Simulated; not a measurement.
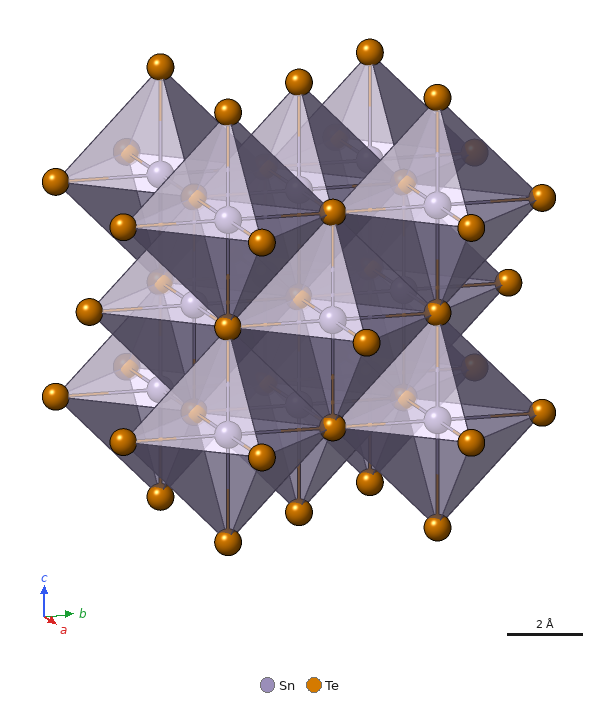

**Figure 1.** The structure as given in the input (polyhedral view of the cell 4 times as large as that of the calculation, set on its symmetry axes, seen slightly off an axis; polyhedra are completed across the faces of the cell). An atom can appear more than once, as a periodic image.

## SnTe: elastic-constant calculation (part 1 of 2)

System: SnTe (Fm-3m, 2 atoms in the cell).
Method: DFT, r2SCAN, PAW with the program's default frozen-core files, scalar-relativistic; elastic constants from stresses of strained cells, no spin polarisation.

The structure derives from an entry of the Crystallography Open Database. It belongs to a series of runs on one base structure; here: under 15 GPa.

The program's output
```
Engine: dft, x86_64-unknown-linux-gnu
Pseudopotentials: kind: paw
Pseudopotential: Sn, paw, valence charge 14, recommended cutoff 500 eV (meta_gga), Sn.paw
Pseudopotential: Te, paw, valence charge 16, recommended cutoff 500 eV (meta_gga), Te.paw
Functional definition: r2SCAN
  parameter k0 = 0.174
  parameter k1 = 0.065
  parameter a1 = 4.9479
  exchange = r2scan_x(k0 = k0, k1 = k1, a1 = a1)
  correlation = r2scan_c
Crystal: 2 atoms, lattice volume = 52.111 Å³
Basis set: ecut = 500 eV, 1363 PW (Γ), exchange–correlation on 128×128×128 points (64 copies of the dense FFT grid, shifted against one another)
Bands: 19, of which v1, the nominal top of the filled ones, is band 15 counted from 1 (14 counted from 0)
Symmetry: 48 space group operations
Space group: Fm-3m (ITA 225), of the structure as read, at distance tolerance 3.7e-5 Å
k-points: 104 of 2744
Non-local potential: Sn, projectors of the file, l = 0: 2, l = 1: 2, l = 2: 2, l = 3: 2
Non-local potential: Te, projectors of the file, l = 0: 2, l = 1: 2, l = 2: 2, l = 3: 2
PAW form: soft (Blöchl's): semilocal exchange-correlation on the pseudo side does not see the compensation charge
PAW frozen core: Sn, regenerated for the run's functional (the file was generated under x = pbe(κ = 0.804, μ = 0.2195149727645171), c = pbe(β = 0.06672455060314922))
PAW frozen core: Te, regenerated for the run's functional (the file was generated under x = pbe(κ = 0.804, μ = 0.2195149727645171), c = pbe(β = 0.06672455060314922))
PAW one-centre angular grid: Sn, 590 points (default); XC on 249 of its mesh's 2787 points in the sphere
PAW one-centre angular grid: Te, 590 points (default); XC on 160 Gauss nodes
Initial density: superposition of atomic densities (neutral atoms: chi_scale 0, normalization atom), corrected by the library's trained network
Initial wavefunctions: pseudopotential atomic-orbital guess
Functional: x = r2scan, c = r2scan; τ floored in thin density (d = 2e-4 eV/Å³)
SCF iter   1: F=—  HF=-13033.472256 eV  |F-HF|=—  |Δ(HF+E_count)|=         —  Δρ=3.94e-3  dr2=4.61e-3  dr2_τ=1.78e-3  ethr=1.77e-3  ⟨swp⟩=5.9  Hψ=10123  notcnv=0
preconditioner: auto → Kerker (q_TF=auto, 2.488 Å⁻¹)  [metal: Δε(μ)=0.069 eV  Ē_g=10.176 eV  σ=0.080 eV  W_gap=0.21  n_scr=14 (ndim 8)  ℏωp=16.3 eV  f_vac=0.000  D(μ)=0.36/eV (n_scr^D=0)]
SCF iter   2: F=—  HF=-13033.504297 eV  |F-HF|=—  |Δ(HF+E_count)|=   3.20e-2  Δρ=2.16e-3  dr2=2.47e-3  dr2_τ=2.40e-5  ethr=1.54e-5  ⟨swp⟩=2.0  Hψ=4264  notcnv=0
SCF iter   3: F=—  HF=-13033.504743 eV  |F-HF|=—  |Δ(HF+E_count)|=   4.46e-4  Δρ=1.15e-3  dr2=8.79e-4  dr2_τ=8.99e-6  ethr=8.25e-6  ⟨swp⟩=1.0  Hψ=1976  notcnv=0
SCF iter   4: F=—  HF=-13033.504854 eV  |F-HF|=—  |Δ(HF+E_count)|=   1.11e-4  Δρ=2.38e-4  dr2=2.81e-5  dr2_τ=6.40e-7  ethr=2.93e-6  ⟨swp⟩=2.0  Hψ=2498  notcnv=0
SCF iter   5: F=—  HF=-13033.504857 eV  |F-HF|=—  |Δ(HF+E_count)|=   2.78e-6  Δρ=1.11e-4  dr2=7.35e-6  dr2_τ=5.27e-8  ethr=9.37e-8  ⟨swp⟩=3.0  Hψ=3590  notcnv=0
SCF iter   6: F=—  HF=-13033.504858 eV  |F-HF|=—  |Δ(HF+E_count)|=   1.01e-6  Δρ=2.25e-5  dr2=2.90e-7  dr2_τ=7.95e-9  ethr=2.45e-8  ⟨swp⟩=2.0  Hψ=2509  notcnv=0
SCF iter   7: F=—  HF=-13033.504857 eV  |F-HF|=—  |Δ(HF+E_count)|=   1.44e-6  Δρ=9.49e-6  dr2=5.30e-8  dr2_τ=6.99e-10  ethr=9.65e-10  ⟨swp⟩=2.0  Hψ=2931  notcnv=0
SCF iter   8: F=—  HF=-13033.504857 eV  |F-HF|=—  |Δ(HF+E_count)|=   1.24e-8  Δρ=2.52e-6  dr2=3.54e-9  dr2_τ=7.95e-11  ethr=1.77e-10  ⟨swp⟩=2.0  Hψ=2709  notcnv=0
SCF iter   9: F=—  HF=-13033.504857 eV  |F-HF|=—  |Δ(HF+E_count)|=  2.18e-11  Δρ=7.54e-7  dr2=3.32e-10  dr2_τ=5.37e-12  ethr=1.18e-11  ⟨swp⟩=3.0  Hψ=3680  notcnv=0
SCF iter  10: F=—  HF=-13033.504857 eV  |F-HF|=—  |Δ(HF+E_count)|=  1.64e-11  Δρ=5.13e-8  dr2=1.48e-12  dr2_τ=1.73e-14  ethr=1.11e-12  ⟨swp⟩=2.5  Hψ=3425  notcnv=0
SCF iter  11: F=-13033.504857 eV  HF=-13033.504857 eV  |F-HF|=3.64e-12  |Δ(HF+E_count)|=  1.82e-12  Δρ=1.11e-8  dr2=3.82e-14  dr2_τ=1.71e-15  ethr=1.00e-12  ⟨swp⟩=3.4  Hψ=8737  notcnv=0
SCF 1 converged in 11 iterations: F = -13033.504857 eV  dr2 = 3.82e-14
  greatest PAW one-centre occupation: 0.997 electrons in one spin orbital (limit 2), on the Te atom at site 1 (counted from 0), in its partial waves of l = 2
Initial density: handed on by an earlier stage of this run
Initial wavefunctions: those handed on with the density
iter 1 solved again at ethr=1.00e-12 eV; its pass at ethr=3.10e-3 eV (dr2=5.14e-14 eV) is discarded
SCF iter   1: F=—  HF=-13033.504857 eV  |F-HF|=—  |Δ(HF+E_count)|=         —  Δρ=1.11e-8  dr2=3.80e-14  dr2_τ=1.68e-15  ethr=1.00e-12  ⟨swp⟩=2.7  Hψ=11070  notcnv=0
preconditioner: auto → Kerker (q_TF=auto, 2.488 Å⁻¹)  [metal: Δε(μ)=0.084 eV  Ē_g=18.357 eV  σ=0.080 eV  W_gap=0.25  n_scr=14 (ndim 8)  ℏωp=23.0 eV  f_vac=0.001  D(μ)=0.36/eV (n_scr^D=0)]
SCF iter   2: F=-13033.504857 eV  HF=-13033.504857 eV  |F-HF|=5.46e-12  |Δ(HF+E_count)|=  7.28e-12  Δρ=6.50e-9  dr2=1.59e-14  dr2_τ=1.82e-16  ethr=1.00e-12  ⟨swp⟩=4.6  Hψ=6994  notcnv=0
SCF 2 converged in 2 iterations: F = -13033.504857 eV  dr2 = 1.59e-14
Crystal: 2 atoms, lattice volume = 51.851 Å³
Basis set: ecut = 500 eV, 1355 PW (Γ), exchange–correlation on 128×128×128 points (64 copies of the dense FFT grid, shifted against one another)
Symmetry: 16 space group operations
k-points: 244 of 2744
iter 1 solved again at ethr=2.19e-7 eV; its pass at ethr=3.10e-3 eV (dr2=6.56e-5 eV) is discarded
SCF iter   1: F=—  HF=-13033.478860 eV  |F-HF|=—  |Δ(HF+E_count)|=         —  Δρ=2.87e-4  dr2=6.83e-5  dr2_τ=2.05e-4  ethr=2.19e-7  ⟨swp⟩=3.0  Hψ=29508  notcnv=0
preconditioner: auto → Kerker (q_TF=auto, 2.490 Å⁻¹)  [metal: Δε(μ)=0.074 eV  Ē_g=18.382 eV  σ=0.080 eV  W_gap=0.23  n_scr=14 (ndim 8)  ℏωp=23.1 eV  f_vac=0.000  D(μ)=0.37/eV (n_scr^D=0)]
SCF iter   2: F=—  HF=-13033.479387 eV  |F-HF|=—  |Δ(HF+E_count)|=   5.27e-4  Δρ=1.55e-4  dr2=1.53e-5  dr2_τ=2.36e-7  ethr=2.19e-7  ⟨swp⟩=2.0  Hψ=6920  notcnv=0
SCF iter   3: F=—  HF=-13033.479386 eV  |F-HF|=—  |Δ(HF+E_count)|=   3.69e-7  Δρ=6.38e-5  dr2=3.40e-6  dr2_τ=4.60e-8  ethr=5.10e-8  ⟨swp⟩=1.4  Hψ=4768  notcnv=0
SCF iter   4: F=—  HF=-13033.479387 eV  |F-HF|=—  |Δ(HF+E_count)|=   3.41e-7  Δρ=1.77e-5  dr2=1.93e-7  dr2_τ=1.88e-9  ethr=1.13e-8  ⟨swp⟩=2.0  Hψ=5650  notcnv=0
SCF iter   5: F=—  HF=-13033.479386 eV  |F-HF|=—  |Δ(HF+E_count)|=   2.79e-7  Δρ=6.88e-6  dr2=3.08e-8  dr2_τ=2.27e-10  ethr=6.44e-10  ⟨swp⟩=3.0  Hψ=8501  notcnv=0
SCF iter   6: F=—  HF=-13033.479386 eV  |F-HF|=—  |Δ(HF+E_count)|=   1.80e-9  Δρ=2.06e-6  dr2=2.41e-9  dr2_τ=3.54e-11  ethr=1.03e-10  ⟨swp⟩=2.9  Hψ=8243  notcnv=0
SCF iter   7: F=—  HF=-13033.479386 eV  |F-HF|=—  |Δ(HF+E_count)|=  9.04e-10  Δρ=6.92e-7  dr2=3.73e-10  dr2_τ=3.67e-12  ethr=8.02e-12  ⟨swp⟩=2.0  Hψ=5625  notcnv=0
SCF iter   8: F=—  HF=-13033.479386 eV  |F-HF|=—  |Δ(HF+E_count)|=  1.07e-10  Δρ=3.08e-7  dr2=6.90e-11  dr2_τ=5.87e-13  ethr=1.24e-12  ⟨swp⟩=2.0  Hψ=5688  notcnv=0
SCF iter   9: F=—  HF=-13033.479386 eV  |F-HF|=—  |Δ(HF+E_count)|=  1.27e-11  Δρ=9.40e-8  dr2=6.27e-12  dr2_τ=6.01e-14  ethr=2.30e-13 (applied; sched 1.00e-12)  ⟨swp⟩=2.0  Hψ=5678  notcnv=0
SCF iter  10: F=-13033.479386 eV  HF=-13033.479386 eV  |F-HF|=0.00e0  |Δ(HF+E_count)|=  1.82e-12  Δρ=8.89e-9  dr2=4.01e-14  dr2_τ=5.04e-16  ethr=1.00e-12  ⟨swp⟩=4.0  Hψ=20879  notcnv=0
SCF 3 converged in 10 iterations: F = -13033.479386 eV  dr2 = 4.01e-14
Crystal: 2 atoms, lattice volume = 52.372 Å³
iter 1 solved again at ethr=1.29e-10 eV; its pass at ethr=3.10e-3 eV (dr2=3.88e-8 eV) is discarded
SCF iter   1: F=—  HF=-13033.528161 eV  |F-HF|=—  |Δ(HF+E_count)|=         —  Δρ=1.91e-5  dr2=3.40e-8  dr2_τ=4.39e-8  ethr=1.29e-10  ⟨swp⟩=3.0  Hψ=27514  notcnv=0
preconditioner: auto → Kerker (q_TF=auto, 2.486 Å⁻¹)  [metal: Δε(μ)=0.054 eV  Ē_g=10.124 eV  σ=0.080 eV  W_gap=0.17  n_scr=14 (ndim 8)  ℏωp=16.2 eV  f_vac=0.001  D(μ)=0.34/eV (n_scr^D=0)]
SCF iter   2: F=—  HF=-13033.528162 eV  |F-HF|=—  |Δ(HF+E_count)|=   1.32e-6  Δρ=1.00e-5  dr2=8.49e-9  dr2_τ=7.83e-9  ethr=1.13e-10  ⟨swp⟩=2.0  Hψ=7021  notcnv=0
SCF iter   3: F=—  HF=-13033.528162 eV  |F-HF|=—  |Δ(HF+E_count)|=   3.46e-7  Δρ=1.87e-6  dr2=1.48e-9  dr2_τ=1.02e-10  ethr=2.83e-11  ⟨swp⟩=2.0  Hψ=5902  notcnv=0
SCF iter   4: F=—  HF=-13033.528162 eV  |F-HF|=—  |Δ(HF+E_count)|=   2.40e-9  Δρ=6.50e-7  dr2=1.75e-10  dr2_τ=2.31e-11  ethr=4.94e-12  ⟨swp⟩=2.0  Hψ=5862  notcnv=0
SCF iter   5: F=—  HF=-13033.528162 eV  |F-HF|=—  |Δ(HF+E_count)|=  9.46e-10  Δρ=2.31e-7  dr2=4.48e-11  dr2_τ=5.86e-13  ethr=5.84e-13 (applied; sched 1.00e-12)  ⟨swp⟩=2.1  Hψ=5794  notcnv=0
SCF iter   6: F=—  HF=-13033.528162 eV  |F-HF|=—  |Δ(HF+E_count)|=  1.64e-11  Δρ=9.24e-8  dr2=5.67e-12  dr2_τ=9.23e-14  ethr=1.49e-13 (applied; sched 1.00e-12)  ⟨swp⟩=2.0  Hψ=5775  notcnv=0
SCF iter   7: F=—  HF=-13033.528162 eV  |F-HF|=—  |Δ(HF+E_count)|=  3.64e-12  Δρ=2.01e-8  dr2=2.59e-13  dr2_τ=2.83e-15  ethr=1.89e-14 (applied; sched 1.00e-12)  ⟨swp⟩=2.0  Hψ=5873  notcnv=0
SCF iter   8: F=-13033.528162 eV  HF=-13033.528162 eV  |F-HF|=0.00e0  |Δ(HF+E_count)|=  1.82e-12  Δρ=7.24e-9  dr2=3.75e-14  dr2_τ=4.92e-16  ethr=1.00e-12  ⟨swp⟩=5.0  Hψ=16204  notcnv=0
SCF 4 converged in 8 iterations: F = -13033.528162 eV  dr2 = 3.75e-14
Symmetry: 8 space group operations
k-points: 428 of 2744
iter 1 solved again at ethr=7.52e-9 eV; its pass at ethr=3.10e-3 eV (dr2=2.26e-6 eV) is discarded
```

Time and hardware: the r2SCAN elastic-constant run behind this (2 atoms in its input) took 2.9 min of wall time on one thread of Intel Xeon Platinum 8488C (Sapphire Rapids), with a peak memory of 0.9 GiB. Command: `dft run input.yaml --threads 1 --pin off --max-ram 3072MiB --backend cpu --events-out ev --progress --plain --runs-dir out`. The host was shared with other jobs. The program was a development build.
